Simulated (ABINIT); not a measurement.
## WO3 (Pm-3m): G0W0 with ABINIT, start to end

Aim: the G0W0 gap of WO3 (Pm-3m) on PBEsol, step by step.

Calculated with ABINIT 10.8.3; PBEsol and many-body steps on it, plane waves.

## (1) Set-up

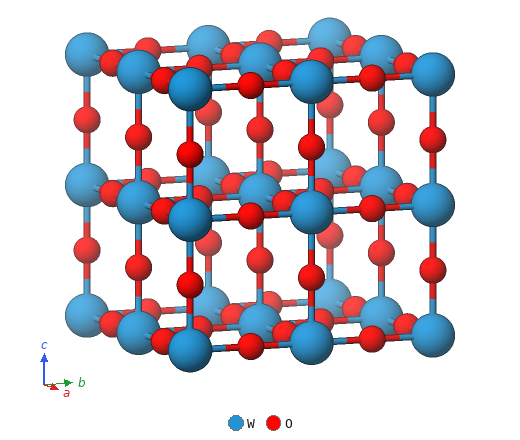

The starting structure, seen slightly off an axis (tungsten blue, oxygen red). 2×2×2 cells are drawn. Some periodic images of atoms are drawn too.

Coordinates:

```cif
data_structure
_symmetry_space_group_name_H-M 'Pm-3m'
_symmetry_Int_Tables_number 221
_cell_length_a 3.8062
_cell_length_b 3.8062
_cell_length_c 3.8062
_cell_angle_alpha 90.000
_cell_angle_beta 90.000
_cell_angle_gamma 90.000
_cell_volume 55.14
loop_
_atom_site_label
_atom_site_type_symbol
_atom_site_symmetry_multiplicity
_atom_site_Wyckoff_symbol
_atom_site_fract_x
_atom_site_fract_y
_atom_site_fract_z
_atom_site_occupancy
W1 W 1 a 0.00000 0.00000 0.00000 1
O1 O 3 d 0.00000 0.00000 0.50000 1
```

The cell and positions are those that the Materials Project relaxed with its own functionals (PBE, PBE+U or r2SCAN), kept fixed. Spin-orbit coupling is left out unless a step names it.

## (2) Ground state

This step: ABINIT 10.8.3; DFT, PBEsol, plane waves, norm-conserving pseudopotentials.

The ground-state density comes first.

Input file run.abi:

```
acell 3*1.0 Angstrom
rprim 
  3.806204750000 0.000000000000 0.000000000000
  0.000000000000 3.806204750000 0.000000000000
  0.000000000000 0.000000000000 3.806204750000
ntypat 2
znucl 74 8
natom 4
typat 1 2 2 2
xred 
  0.000000000000 0.000000000000 0.000000000000
  0.000000000000 0.000000000000 0.500000000000
  0.000000000000 0.500000000000 0.000000000000
  0.500000000000 0.000000000000 0.000000000000
pp_dirpath "pseudos"
pseudos "W.upf, O.upf"
ecut 36
ngkpt 6 6 6
nshiftk 1
shiftk 0 0 0
kptopt 1
chksymbreak 0
nband 22
occopt 1
tolvrs 1e-10
nstep 60
prtwf 0
indata_prefix "in"
outdata_prefix "out"
tmpdata_prefix "tmp"
```

Started as:

```bash
OMP_NUM_THREADS=1 mpirun -n 4 abinit run.abi > log
```

Numbers of over 12 decimals in the logs are rounded to 6 here.

Output:

```text
.Version 10.8.3 of ABINIT. v10.8.2 released Aug 2026.

 Symmetries : space group Pm -3 m (#221); Bravais cP (primitive cubic)
================================================================================
 Values of the parameters that define the memory need of the present run
     intxc =       0    ionmov =       0      iscf =       7    lmnmax =       8
     lnmax =       8     mgfft =      40  mpssoang =       4    mqgrid =    3001
     natom =       4  nloc_mem =       1    nspden =       1   nspinor =       1
    nsppol =       1      nsym =      48    n1xccc =    2501    ntypat =       2
    occopt =       1   xclevel =       2
-    mband =          22        mffmem =           1         mkmem =           5
       mpw =        3872          nfft =       64000          nkpt =          20
================================================================================
  Rough estimation (10% accuracy) of disk space for files :
================================================================================

--------------------------------------------------------------------------------
------------- Echo of variables that govern the present computation ------------
--------------------------------------------------------------------------------
 -outvars: echo values of preprocessed input variables --------
            acell      1.8897261259E+00  1.8897261259E+00  1.8897261259E+00 Bohr

      chksymbreak           0
             ecut      3.60000000E+01 Hartree
-          fftalg         312

              ixc     -116133
              kpt      0.00000000E+00  0.00000000E+00  0.00000000E+00
                       1.66666667E-01  0.00000000E+00  0.00000000E+00
                       3.33333333E-01  0.00000000E+00  0.00000000E+00
                       5.00000000E-01  0.00000000E+00  0.00000000E+00
                       1.66666667E-01  1.66666667E-01  0.00000000E+00
                       3.33333333E-01  1.66666667E-01  0.00000000E+00
                       5.00000000E-01  1.66666667E-01  0.00000000E+00
                       3.33333333E-01  3.33333333E-01  0.00000000E+00
                       5.00000000E-01  3.33333333E-01  0.00000000E+00
   [... 9 further rows ...]
                       5.00000000E-01  5.00000000E-01  3.33333333E-01
                       5.00000000E-01  5.00000000E-01  5.00000000E-01
         kptrlatt        6    0    0      0    6    0      0    0    6
          kptrlen      4.31561073E+01
P           mkmem           5
            natom           4
            nband          22
            ngfft          40      40      40
             nkpt          20
            nstep          60
             nsym          48
           ntypat           2
              occ      2.000000  2.000000  2.000000  2.000000  2.000000  2.000000
                       2.000000  2.000000  2.000000  2.000000  2.000000  2.000000
                       2.000000  2.000000  2.000000  2.000000  0.000000  0.000000
                       0.000000  0.000000  0.000000  0.000000
            prtwf           0
            rprim      3.8062047500E+00  0.0000000000E+00  0.0000000000E+00
[...]
spgroup         221

           tolvrs      1.00000000E-10

             xred      0.0000000000E+00  0.0000000000E+00  0.0000000000E+00
[...]
znucl       74.00000    8.00000

================================================================================

 chkinp: Checking input parameters for consistency.

================================================================================
== DATASET  1 ==================================================================
-   mpi_nproc: 4, omp_nthreads: 1 (-1 if OMP is not activated)

--- !DatasetInfo
iteration_state: {dtset: 1, }
dimensions: {natom: 4, nkpt: 20, mband: 22, nsppol: 1, nspinor: 1, nspden: 1, mpw: 3872, }
cutoff_energies: {ecut:  36.0, pawecutdg:  -1.0, }
electrons: {nelect:   3.20000000E+01, charge:   0.00000000E+00, occopt:   1.00000000E+00, tsmear:   1.00000000E-02, }

 Real(R)+Recip(G) space primitive vectors, cartesian coordinates (Bohr,Bohr^-1):
 R(1)=  7.1926846  0.0000000  0.0000000  G(1)=  0.1390301  0.0000000  0.0000000
 R(2)=  0.0000000  7.1926846  0.0000000  G(2)=  0.0000000  0.1390301  0.0000000
 R(3)=  0.0000000  0.0000000  7.1926846  G(3)=  0.0000000  0.0000000  0.1390301
 Unit cell volume ucvol=  3.7211146E+02 bohr^3
 Angles (23,13,12)=  9.00000000E+01  9.00000000E+01  9.00000000E+01 degrees

 getcut: wavevector=  0.0000  0.0000  0.0000  ngfft=  40  40  40
         ecut(hartree)=     36.000   => boxcut(ratio)=   2.05898

--- Pseudopotential description ------------------------------------------------
- W Generated using ONCVPSP code by D. R. Hamann
- 74.00000  14.00000  180301                  znucl, zion, pspdat
12 -116133 3 -1 1396                          pspcod,pspxc,lmax,lloc,mmax
     nproj     2     2     2     2
  pspatm : epsatm=   11.51367016
         --- l  ekb(1:nproj) -->
[...]
pspatm: atomic psp has been read  and splines computed

- O Generated using ONCVPSP code by D. R. Hamann
-  8.00000   6.00000  180301                  znucl, zion, pspdat
12 -116133 2 -1 936                           pspcod,pspxc,lmax,lloc,mmax
     nproj     2     2     1     0
  pspatm : epsatm=    6.22910120
[...]
ETOT  1  -124.79254330571    -1.248E+02 4.726E-01 1.378E+03
 ETOT  2  -123.20835842397     1.584E+00 1.673E-01 5.818E+03
 ETOT  3  -125.34158368438    -2.133E+00 2.273E-02 8.400E+01
 ETOT  4  -125.35168896904    -1.011E-02 2.960E-02 4.447E+01
 ETOT  5  -125.35637834317    -4.689E-03 1.934E-02 2.054E+01
 ETOT  6  -125.36128105826    -4.903E-03 1.211E-02 7.139E-02
 ETOT  7  -125.36128904538    -7.987E-06 1.576E-02 4.386E-02
 ETOT  8  -125.36129808684    -9.041E-06 4.842E-03 4.907E-04
 ETOT  9  -125.36129820238    -1.155E-07 6.208E-03 4.402E-05
 ETOT 10  -125.36129821524    -1.286E-08 2.091E-03 1.347E-06
 ETOT 11  -125.36129821545    -2.158E-10 1.463E-03 3.814E-08
 ETOT 12  -125.36129821547    -1.572E-11 5.164E-04 7.251E-11

 At SCF step   12       vres2   =  7.25E-11 < tolvrs=  1.00E-10 =>converged.

 Cartesian components of stress tensor (hartree/bohr^3)
  sigma(1 1)=  1.07702890E-04  sigma(3 2)=  0.00000000E+00
  sigma(2 2)=  1.07702890E-04  sigma(3 1)=  0.00000000E+00
  sigma(3 3)=  1.07702890E-04  sigma(2 1)=  0.00000000E+00

--- !ResultsGS
iteration_state: {dtset: 1, }
comment   : Summary of ground state results
lattice_vectors:
- [  7.1926846,   0.0000000,   0.0000000, ]
- [  0.0000000,   7.1926846,   0.0000000, ]
- [  0.0000000,   0.0000000,   7.1926846, ]
lattice_lengths: [   7.19268,    7.19268,    7.19268, ]
lattice_angles: [ 90.000,  90.000,  90.000, ] # degrees, (23, 13, 12)
lattice_volume:   3.7211146E+02
convergence: {deltae: -1.572E-11, res2:  7.251E-11, residm:  5.164E-04, diffor: null, }
etotal    :  -1.25361298E+02
entropy   :   0.00000000E+00
fermie    :   1.36784901E-01
cartesian_stress_tensor: # hartree/bohr^3
- [  1.07702890E-04,   0.00000000E+00,   0.00000000E+00, ]
- [  0.00000000E+00,   1.07702890E-04,   0.00000000E+00, ]
- [  0.00000000E+00,   0.00000000E+00,   1.07702890E-04, ]
pressure_GPa:  -3.1687E+00
xred      :
- [  0.0000E+00,   0.0000E+00,   0.0000E+00,  W]
- [  0.0000E+00,   0.0000E+00,   5.0000E-01,  O]
- [  0.0000E+00,   5.0000E-01,   0.0000E+00,  O]
- [  5.0000E-01,   0.0000E+00,   0.0000E+00,  O]
cartesian_forces: # hartree/bohr
- [ -0.00000000E+00,  -0.00000000E+00,  -0.00000000E+00, ]
- [ -0.00000000E+00,  -0.00000000E+00,  -0.00000000E+00, ]
- [ -0.00000000E+00,  -0.00000000E+00,  -0.00000000E+00, ]
- [ -0.00000000E+00,  -0.00000000E+00,  -0.00000000E+00, ]
force_length_stats: {min:   0.00000000E+00, max:   0.00000000E+00, mean:   0.00000000E+00, }

 Integrated electronic density in atomic spheres:
 ------------------------------------------------
 Atom  Sphere_radius  Integrated_density
[...]
4        2.00000          6.33543736
================================================================================

 ----iterations are completed or convergence reached----

 Mean square residual over all n,k,spin=   19.601E-07; max=  51.641E-05
 reduced coordinates (array xred) for    4 atoms
       0.000000000000      0.000000000000      0.000000000000
       0.000000000000      0.000000000000      0.500000000000
       0.000000000000      0.500000000000      0.000000000000
       0.500000000000      0.000000000000      0.000000000000
 rms dE/dt=  0.0000E+00; max dE/dt=  0.0000E+00; dE/dt below (all hartree)
    1       0.000000000000      0.000000000000      0.000000000000
    2       0.000000000000      0.000000000000      0.000000000000
    3       0.000000000000      0.000000000000      0.000000000000
    4       0.000000000000      0.000000000000      0.000000000000

 cartesian coordinates (angstrom) at end:
    1      0.000000     0.000000     0.000000
    2      0.000000     0.000000     1.903102
    3      0.000000     1.903102     0.000000
    4      1.903102     0.000000     0.000000

 cartesian forces (hartree/bohr) at end:
    1     -0.000000    -0.000000    -0.000000
    2     -0.000000    -0.000000    -0.000000
    3     -0.000000    -0.000000    -0.000000
    4     -0.000000    -0.000000    -0.000000
 frms,max,avg= 0.0000000E+00 0.0000000E+00   0.000E+00  0.000E+00  0.000E+00 h/b

 cartesian forces (eV/Angstrom) at end:
    1     -0.000000    -0.000000    -0.000000
    2     -0.000000    -0.000000    -0.000000
    3     -0.000000    -0.000000    -0.000000
    4     -0.000000    -0.000000    -0.000000
 frms,max,avg= 0.0000000E+00 0.0000000E+00   0.000E+00  0.000E+00  0.000E+00 e/A
 length scales=  1.889726125908  1.889726125908  1.889726125908 bohr
              =  1.000000000000  1.000000000000  1.000000000000 angstroms
 prteigrs : about to open file out_EIG
 Fermi (or HOMO) energy (hartree) =   0.13678   Average Vxc (hartree)=  -0.36982
 Eigenvalues (hartree) for nkpt=  20  k points:
 kpt#   1, nband= 22, wtk=  0.00463, kpt=  0.0000  0.0000  0.0000 (reduced coord)
  -2.61159   -1.29571   -1.29571   -1.29571   -0.53639   -0.50646   -0.50646    0.02207
   0.02207    0.02207    0.09356    0.09356    0.09356    0.09813    0.09813    0.09813
   0.15830    0.15830    0.15830    0.34335    0.34335    0.38590
 prteigrs : prtvol=0 or 1, do not print more k-points.

--- !EnergyTerms
iteration_state     : {dtset: 1, }
comment             : Components of total free energy in Hartree
kinetic             :  5.30641971120355E+01
hartree             :  3.67252130718132E+01
xc                  : -2.86992381868001E+01
Ewald energy        : -7.20671786801672E+01
psp_core            :  2.59715507216649E+00
local_psp           : -1.21900195396592E+02
non_local_psp       :  4.91874879207376E+00
total_energy        : -1.25361298215471E+02
total_energy_eV     : -3.41125470603878E+03
band_energy         : -1.56216068555528E+01

 Cartesian components of stress tensor (hartree/bohr^3)
  sigma(1 1)=  1.07702890E-04  sigma(3 2)=  0.00000000E+00
  sigma(2 2)=  1.07702890E-04  sigma(3 1)=  0.00000000E+00
  sigma(3 3)=  1.07702890E-04  sigma(2 1)=  0.00000000E+00

-Cartesian components of stress tensor (GPa)         [Pressure= -3.1687E+00 GPa]
- sigma(1 1)=  3.16872841E+00  sigma(3 2)=  0.00000000E+00
- sigma(2 2)=  3.16872841E+00  sigma(3 1)=  0.00000000E+00
- sigma(3 3)=  3.16872841E+00  sigma(2 1)=  0.00000000E+00

== END DATASET(S) ==============================================================
================================================================================

 -outvars: echo values of variables after computation  --------
           etotal     -1.2536129822E+02
            nband          22
             nkpt          20
          spgroup         221
 [... the other variables as echoed above ...]

 Calculation completed.
```

It took 21 s on 4 MPI ranks of Arm Neoverse V1, shared host; peak memory 0.3 GiB.

Numbers from this step:

```
total energy               : -3411.2547 eV
gap                        : 0.5856 eV
k of the valence top       : 0.5, 0.5, 0.5
k of the conduction bottom : 0, 0, 0
least direct gap           : 1.637 eV
pressure                   : -3.169 GPa
```

The gap is indirect, with the least direct gap 1.05 eV higher.

The cutoff was set for levels, not for stress, so the pressure can be off by some GPa.

(Continued in part 2 of 3.)

[Paths, hosts, dates, memory and timing lines, banners, echoed tables and standing remarks are left out of the program output.]

[Logs are printed without paths, hosts, clocks, repeated set-up lines and the standing remarks that a program may print on its own settings, such as how far it seeks lower states.]

[Runs of the session that timed out or met a known fault of the program may be left out.]

[Hosts, paths, dates, database ids (printed as entryN), source tags and the programs' standing remarks are cut or masked in the printed files.]

[G0W0 gaps are taken among the corrected bands and points alone; a level outside them can change the order at an edge.]

[Where the unnamed code stands beside ABINIT at settings called matched, ABINIT's density can come from a denser mesh and the files from another edition; pairs whose starting gaps differed by over 0.03 eV were left out, so agreement reads better than it is.]
